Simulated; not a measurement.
# CH₄BNO: a short trajectory

Aim: follow CH₄BNO for 50 steps at constant energy (1500 K) and see how far bonds stretch and how energy moves between motion and potential.

Computed with an electronic-structure code, Gaussian basis. Level: BLYP/6-31G*.

### 1 Structure used throughout

An earlier PBE0-D4/def2-TZVP relaxation fixed the geometry.

SMILES `OC1BN1`, 8 atoms, charge 0, spin multiplicity 1.

Atoms are counted from 1 here; the program's logs count them from 0.

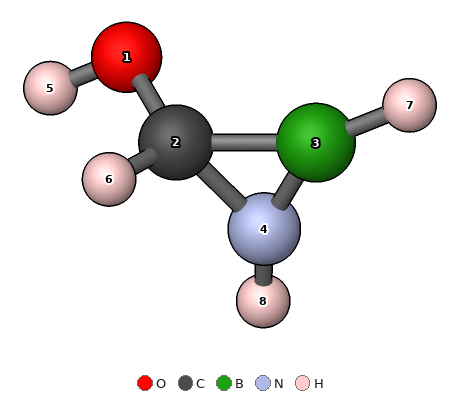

The geometry (oxygen red, carbon dark grey, boron green, nitrogen light blue, hydrogen pink); atoms are numbered from 1 in the order of the file.

### 2 Dynamics

File in.yaml:

```yaml
crystal:
  periodic: [false, false, false]
  atoms:
    - {symbol: O, position_ang: [-0.357973, 1.062429, -1.095317]}
    - {symbol: C, position_ang: [-0.006782, 0.492166, 0.129416]}
    - {symbol: B, position_ang: [1.069274, -0.624889, 0.164368]}
    - {symbol: N, position_ang: [-0.237563, -0.929069, 0.304645]}
    - {symbol: H, position_ang: [-1.244428, 1.428456, -1.028837]}
    - {symbol: H, position_ang: [-0.258743, 1.125210, 0.981681]}
    - {symbol: H, position_ang: [2.161513, -1.074072, 0.094813]}
    - {symbol: H, position_ang: [-1.033100, -1.537331, 0.393432]}
basis:
  gaussian: {orbitals: "6-31G*"}
hamiltonian: {xc: {name: BLYP}}
md: {timestep: 1 fs, n_steps: 50, ensemble: nve, temperature: 1500, initial_velocities: maxwell_boltzmann, seed: 224}
```

Launch:

```sh
$ dft run in.yaml --threads 2 --pin off --events-out ev --progress --plain --max-ram 4352MiB
```

The log of the run:

```text
Functional definition: BLYP
  name "BLYP"
  cite "Becke, Phys. Rev. A 38, 3098 (1988) doi:10.1103/PhysRevA.38.3098"
  cite "Lee, Yang & Parr, Phys. Rev. B 37, 785 (1988) doi:10.1103/PhysRevB.37.785"
  parameter beta = 0.0042
  parameter a = 0.04918
  parameter b = 0.132
  parameter c = 0.2533
  parameter d = 0.349
  exchange = b88_x(beta = beta)
  correlation = lyp_c(a = a, b = b, c = c, d = d)
799 factors; their error is unknown
mean field evaluation 1: about -5303.3503 eV, gradient 6.7e1 eV
mean field evaluation 2: about -5278.5479 eV, gradient 1.2e2 eV
mean field evaluation 4: about -5312.1472 eV, gradient 9.9e0 eV
mean field evaluation 8: about -5312.3443 eV, gradient 2.5e-1 eV
mean field evaluation 16: about -5312.2884 eV, gradient 1.1e-4 eV
mean field -5312.28844254 eV, -195.2229994650 hartree, gradient 2.7e-5 eV, S^2 0.000000; 0 other end points of the search recorded, 0 dependent functions left out
the calculation of the forces begins
reference -5312.28867505 eV, -195.2230080097 hartree; 15, 15 occupied and 53, 53 virtual orbitals, 799 factors
md step     0: t =     0.00 fs  T =  1500.0 K  F+E_penalty+E_count = -5312.28844254 eV  E_kin = 1.163340 eV  conserved = -5311.12510255 eV  (27 SCF iters)
these checks for a lower state are left out or cut short: starts, cluster_reference, orbital_swaps, neighbouring_geometries, increment
799 factors; their error is unknown
mean field -5312.19446950 eV, -195.2195460192 hartree, gradient 9.0e-6 eV, S^2 0.000000; 0 other end points of the search recorded, 0 dependent functions left out
the calculation of the forces begins
reference -5312.19469878 eV, -195.2195544454 hartree; 15, 15 occupied and 53, 53 virtual orbitals, 799 factors
md step     1: t =     1.00 fs  T =  1383.9 K  F+E_penalty+E_count = -5312.19446950 eV  E_kin = 1.073292 eV  conserved = -5311.12117770 eV  (31 SCF iters)
these checks for a lower state are left out or cut short: starts, cluster_reference, orbital_swaps, neighbouring_geometries, increment
799 factors; their error is unknown
mean field evaluation 32: about -5311.9934 eV, gradient 8.4e-6 eV
mean field -5311.99340351 eV, -195.2121569806 hartree, gradient 8.4e-6 eV, S^2 0.000000; 0 other end points of the search recorded, 0 dependent functions left out
the calculation of the forces begins
reference -5311.99363123 eV, -195.2121653492 hartree; 15, 15 occupied and 53, 53 virtual orbitals, 799 factors
md step     2: t =     2.00 fs  T =  1138.7 K  F+E_penalty+E_count = -5311.99340351 eV  E_kin = 0.883098 eV  conserved = -5311.11030526 eV  (31 SCF iters)
[... from here on, the SCF cycles and remarks between the steps are left out ...]
md step     3: t =     3.00 fs  T =   948.7 K  F+E_penalty+E_count = -5311.84292279 eV  E_kin = 0.735808 eV  conserved = -5311.10711505 eV  (30 SCF iters)
md step     4: t =     4.00 fs  T =   885.8 K  F+E_penalty+E_count = -5311.79835253 eV  E_kin = 0.687011 eV  conserved = -5311.11134147 eV  (31 SCF iters)
md step     5: t =     5.00 fs  T =   876.7 K  F+E_penalty+E_count = -5311.79733550 eV  E_kin = 0.679908 eV  conserved = -5311.11742784 eV  (30 SCF iters)
md step     6: t =     6.00 fs  T =   805.4 K  F+E_penalty+E_count = -5311.74443189 eV  E_kin = 0.624665 eV  conserved = -5311.11976655 eV  (31 SCF iters)
md step     7: t =     7.00 fs  T =   648.8 K  F+E_penalty+E_count = -5311.61363116 eV  E_kin = 0.503221 eV  conserved = -5311.11041020 eV  (29 SCF iters)
md step     8: t =     8.00 fs  T =   565.6 K  F+E_penalty+E_count = -5311.54114620 eV  E_kin = 0.438644 eV  conserved = -5311.10250207 eV  (29 SCF iters)
md step     9: t =     9.00 fs  T =   666.6 K  F+E_penalty+E_count = -5311.62983753 eV  E_kin = 0.517003 eV  conserved = -5311.11283475 eV  (30 SCF iters)
md step    10: t =    10.00 fs  T =   801.1 K  F+E_penalty+E_count = -5311.74267048 eV  E_kin = 0.621282 eV  conserved = -5311.12138811 eV  (30 SCF iters)
md step    11: t =    11.00 fs  T =   811.6 K  F+E_penalty+E_count = -5311.74828681 eV  E_kin = 0.629480 eV  conserved = -5311.11880706 eV  (31 SCF iters)
md step    12: t =    12.00 fs  T =   729.0 K  F+E_penalty+E_count = -5311.67701097 eV  E_kin = 0.565412 eV  conserved = -5311.11159937 eV  (31 SCF iters)
md step    13: t =    13.00 fs  T =   680.9 K  F+E_penalty+E_count = -5311.63569769 eV  E_kin = 0.528045 eV  conserved = -5311.10765273 eV  (30 SCF iters)
md step    14: t =    14.00 fs  T =   730.9 K  F+E_penalty+E_count = -5311.67948204 eV  E_kin = 0.566846 eV  conserved = -5311.11263592 eV  (32 SCF iters)
md step    15: t =    15.00 fs  T =   791.1 K  F+E_penalty+E_count = -5311.73456848 eV  E_kin = 0.613516 eV  conserved = -5311.12105227 eV  (31 SCF iters)
md step    16: t =    16.00 fs  T =   724.2 K  F+E_penalty+E_count = -5311.68225731 eV  E_kin = 0.561657 eV  conserved = -5311.12060074 eV  (31 SCF iters)
md step    17: t =    17.00 fs  T =   554.1 K  F+E_penalty+E_count = -5311.53858866 eV  E_kin = 0.429772 eV  conserved = -5311.10881634 eV  (49 SCF iters)
md step    18: t =    18.00 fs  T =   460.2 K  F+E_penalty+E_count = -5311.46447859 eV  E_kin = 0.356929 eV  conserved = -5311.10754967 eV  (31 SCF iters)
md step    19: t =    19.00 fs  T =   470.1 K  F+E_penalty+E_count = -5311.48087893 eV  E_kin = 0.364576 eV  conserved = -5311.11630298 eV  (31 SCF iters)
md step    20: t =    20.00 fs  T =   454.5 K  F+E_penalty+E_count = -5311.46887707 eV  E_kin = 0.352486 eV  conserved = -5311.11639090 eV  (31 SCF iters)
md step    21: t =    21.00 fs  T =   388.7 K  F+E_penalty+E_count = -5311.41360833 eV  E_kin = 0.301427 eV  conserved = -5311.11218127 eV  (31 SCF iters)
md step    22: t =    22.00 fs  T =   339.5 K  F+E_penalty+E_count = -5311.37373593 eV  E_kin = 0.263322 eV  conserved = -5311.11041396 eV  (31 SCF iters)
md step    23: t =    23.00 fs  T =   352.7 K  F+E_penalty+E_count = -5311.38368628 eV  E_kin = 0.273569 eV  conserved = -5311.11011775 eV  (31 SCF iters)
md step    24: t =    24.00 fs  T =   436.4 K  F+E_penalty+E_count = -5311.45081667 eV  E_kin = 0.338460 eV  conserved = -5311.11235655 eV  (32 SCF iters)
md step    25: t =    25.00 fs  T =   540.4 K  F+E_penalty+E_count = -5311.53768510 eV  E_kin = 0.419121 eV  conserved = -5311.11856446 eV  (32 SCF iters)
md step    26: t =    26.00 fs  T =   585.9 K  F+E_penalty+E_count = -5311.56954827 eV  E_kin = 0.454430 eV  conserved = -5311.11511794 eV  (29 SCF iters)
md step    27: t =    27.00 fs  T =   632.6 K  F+E_penalty+E_count = -5311.59886947 eV  E_kin = 0.490658 eV  conserved = -5311.10821161 eV  (31 SCF iters)
md step    28: t =    28.00 fs  T =   762.0 K  F+E_penalty+E_count = -5311.70707118 eV  E_kin = 0.590981 eV  conserved = -5311.11609031 eV  (32 SCF iters)
md step    29: t =    29.00 fs  T =   867.2 K  F+E_penalty+E_count = -5311.79282215 eV  E_kin = 0.672589 eV  conserved = -5311.12023284 eV  (31 SCF iters)
md step    30: t =    30.00 fs  T =   871.4 K  F+E_penalty+E_count = -5311.79077113 eV  E_kin = 0.675788 eV  conserved = -5311.11498282 eV  (30 SCF iters)
md step    31: t =    31.00 fs  T =   850.7 K  F+E_penalty+E_count = -5311.76995412 eV  E_kin = 0.659760 eV  conserved = -5311.11019417 eV  (30 SCF iters)
md step    32: t =    32.00 fs  T =   891.1 K  F+E_penalty+E_count = -5311.80205274 eV  E_kin = 0.691070 eV  conserved = -5311.11098267 eV  (31 SCF iters)
md step    33: t =    33.00 fs  T =   978.4 K  F+E_penalty+E_count = -5311.87555078 eV  E_kin = 0.758822 eV  conserved = -5311.11672832 eV  (31 SCF iters)
md step    34: t =    34.00 fs  T =  1012.0 K  F+E_penalty+E_count = -5311.90596222 eV  E_kin = 0.784863 eV  conserved = -5311.12109942 eV  (31 SCF iters)
md step    35: t =    35.00 fs  T =   930.8 K  F+E_penalty+E_count = -5311.83709050 eV  E_kin = 0.721871 eV  conserved = -5311.11521964 eV  (31 SCF iters)
md step    36: t =    36.00 fs  T =   843.6 K  F+E_penalty+E_count = -5311.75924961 eV  E_kin = 0.654248 eV  conserved = -5311.10500158 eV  (30 SCF iters)
md step    37: t =    37.00 fs  T =   898.8 K  F+E_penalty+E_count = -5311.80738173 eV  E_kin = 0.697052 eV  conserved = -5311.11033000 eV  (31 SCF iters)
md step    38: t =    38.00 fs  T =  1014.7 K  F+E_penalty+E_count = -5311.90810284 eV  E_kin = 0.786928 eV  conserved = -5311.12117526 eV  (31 SCF iters)
md step    39: t =    39.00 fs  T =  1021.6 K  F+E_penalty+E_count = -5311.91073721 eV  E_kin = 0.792284 eV  conserved = -5311.11845334 eV  (31 SCF iters)
md step    40: t =    40.00 fs  T =   943.8 K  F+E_penalty+E_count = -5311.84261756 eV  E_kin = 0.731978 eV  conserved = -5311.11063966 eV  (31 SCF iters)
md step    41: t =    41.00 fs  T =   915.1 K  F+E_penalty+E_count = -5311.81735660 eV  E_kin = 0.709742 eV  conserved = -5311.10761487 eV  (31 SCF iters)
md step    42: t =    42.00 fs  T =   999.2 K  F+E_penalty+E_count = -5311.88521322 eV  E_kin = 0.774953 eV  conserved = -5311.11025990 eV  (31 SCF iters)
md step    43: t =    43.00 fs  T =  1148.1 K  F+E_penalty+E_count = -5312.00669370 eV  E_kin = 0.890418 eV  conserved = -5311.11627595 eV  (31 SCF iters)
md step    44: t =    44.00 fs  T =  1247.8 K  F+E_penalty+E_count = -5312.08909483 eV  E_kin = 0.967759 eV  conserved = -5311.12133606 eV  (30 SCF iters)
md step    45: t =    45.00 fs  T =  1212.5 K  F+E_penalty+E_count = -5312.05962095 eV  E_kin = 0.940349 eV  conserved = -5311.11927228 eV  (31 SCF iters)
md step    46: t =    46.00 fs  T =  1089.3 K  F+E_penalty+E_count = -5311.95480115 eV  E_kin = 0.844845 eV  conserved = -5311.10995576 eV  (31 SCF iters)
md step    47: t =    47.00 fs  T =  1024.4 K  F+E_penalty+E_count = -5311.90301767 eV  E_kin = 0.794453 eV  conserved = -5311.10856431 eV  (30 SCF iters)
md step    48: t =    48.00 fs  T =  1034.0 K  F+E_penalty+E_count = -5311.91973282 eV  E_kin = 0.801906 eV  conserved = -5311.11782693 eV  (31 SCF iters)
md step    49: t =    49.00 fs  T =   979.9 K  F+E_penalty+E_count = -5311.88003599 eV  E_kin = 0.759954 eV  conserved = -5311.12008241 eV  (49 SCF iters)
these checks for a lower state are left out or cut short: starts, cluster_reference, orbital_swaps, neighbouring_geometries, increment
799 factors; their error is unknown
mean field evaluation 416: about -5311.7454 eV, gradient 8.5e-6 eV
mean field -5311.74544541 eV, -195.2030446884 hartree, gradient 8.5e-6 eV, S^2 0.000000; 0 other end points of the search recorded, 0 dependent functions left out
the calculation of the forces begins
reference -5311.74567998 eV, -195.2030533089 hartree; 15, 15 occupied and 53, 53 virtual orbitals, 799 factors
799 factors; their error is unknown
mean field -5311.74544541 eV, -195.2030446884 hartree, gradient 9.4e-6 eV, S^2 0.000000; 1 other end points of the search recorded, 0 dependent functions left out
the calculation of the forces begins
reference -5311.74567998 eV, -195.2030533089 hartree; 15, 15 occupied and 53, 53 virtual orbitals, 799 factors
md step    50: t =    50.00 fs  T =   813.7 K  F+E_penalty+E_count = -5311.74544541 eV  E_kin = 0.631091 eV  conserved = -5311.11435463 eV  (49 SCF iters)
Total energy: -5311.74567998 eV, -195.2030533089 hartree
Atom 0 at    -0.327535     1.113952    -1.132736 Å, force    -1.217770     0.592012    -0.287007 eV/Å
Atom 1 at    -0.081052     0.473345     0.110163 Å, force     1.357475     0.551411     0.572121 eV/Å
Atom 2 at     1.041171    -0.596370     0.153751 Å, force     0.830672     0.757333    -0.731330 eV/Å
Atom 3 at    -0.215722    -1.047997     0.353201 Å, force    -3.101499     0.319913     1.314910 eV/Å
Atom 4 at    -1.042719     1.845908    -1.094400 Å, force     0.790419    -1.431591     0.379069 eV/Å
Atom 5 at    -0.125062     1.179258     0.980427 Å, force    -0.509486    -0.628324    -0.299961 eV/Å
Atom 6 at     2.166867    -0.790611    -0.110782 Å, force     0.514558    -0.564159     0.258366 eV/Å
Atom 7 at    -0.974092    -1.539033     0.928314 Å, force     1.335632     0.403405    -1.206168 eV/Å
Dipole moment:    -0.359325     0.063983     0.385433 e Å
```

Wall time 38 s (2 threads of Arm Neoverse V2, shared host).

### 3 Frames and traces

One row in 4; energies are counted from the first frame:

```
time (fs)  T (K)  potential (meV)  conserved (meV)  C2–B3 (Å)
      0.0   1500              0.0             0.00      1.551
      4.0    886            490.1            13.76      1.491
      8.0    566            747.3            22.60      1.491
     12.0    729            611.4            13.50      1.565
     16.0    724            606.2             4.50      1.633
     20.0    454            819.6             8.71      1.659
     24.0    436            837.6            12.75      1.670
     28.0    762            581.4             9.01      1.654
     32.0    891            486.4            14.12      1.622
     36.0    844            529.2            20.10      1.604
     40.0    944            445.8            14.46      1.575
     44.0   1248            199.3             3.77      1.550
     48.0   1034            368.7             7.28      1.550
```

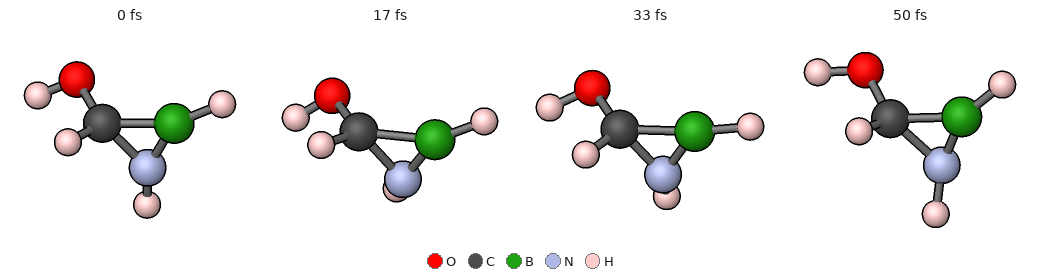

Four frames; sticks are those of the first frame.

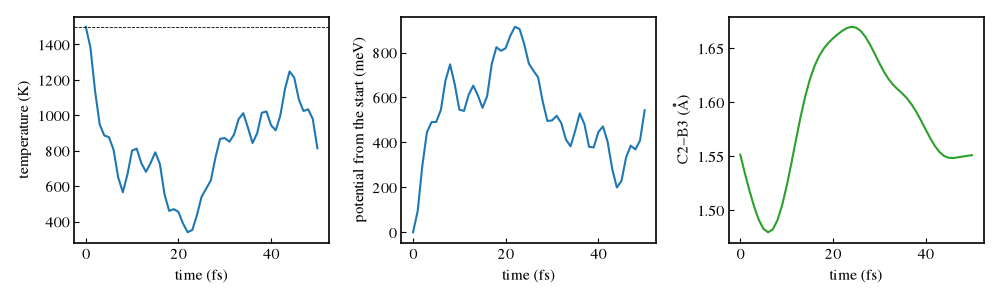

Temperature (the set value dashed), potential energy and the bond that swings most.

Positions (Å) and forces (eV/Å) at 50.0 fs:

```xyz
8

O    -0.328    1.114   -1.133   -1.218    0.592   -0.287
C    -0.081    0.473    0.110    1.357    0.551    0.572
B     1.041   -0.596    0.154    0.831    0.757   -0.731
N    -0.216   -1.048    0.353   -3.101    0.320    1.315
H    -1.043    1.846   -1.094    0.790   -1.432    0.379
H    -0.125    1.179    0.980   -0.509   -0.628   -0.300
H     2.167   -0.791   -0.111    0.515   -0.564    0.258
H    -0.974   -1.539    0.928    1.336    0.403   -1.206
```

### 4 Results

| quantity | value |
| --- | --- |
| length | 50 steps of 1.0 fs |
| temperature, first and last frame | 1500, 814 K |
| temperature, second half | mean 927 K, from 540 to 1248 K |
| swing of the potential | 915 meV |
| largest change of the conserved energy | 22.60 meV |
| range of C2–B3 | 1.480 to 1.670 Å |

**Reading.** From 1500 K at the start the temperature swings between 340 and 1500 K: with 8 atoms there is no steady value. The conserved energy moves by 22.60 meV, 2.5 % of the potential's swing, so the step is short enough for this stretch. C2–B3 swings most, by 0.19 Å; no bond breaks. A run of 50 fs gives no averages.
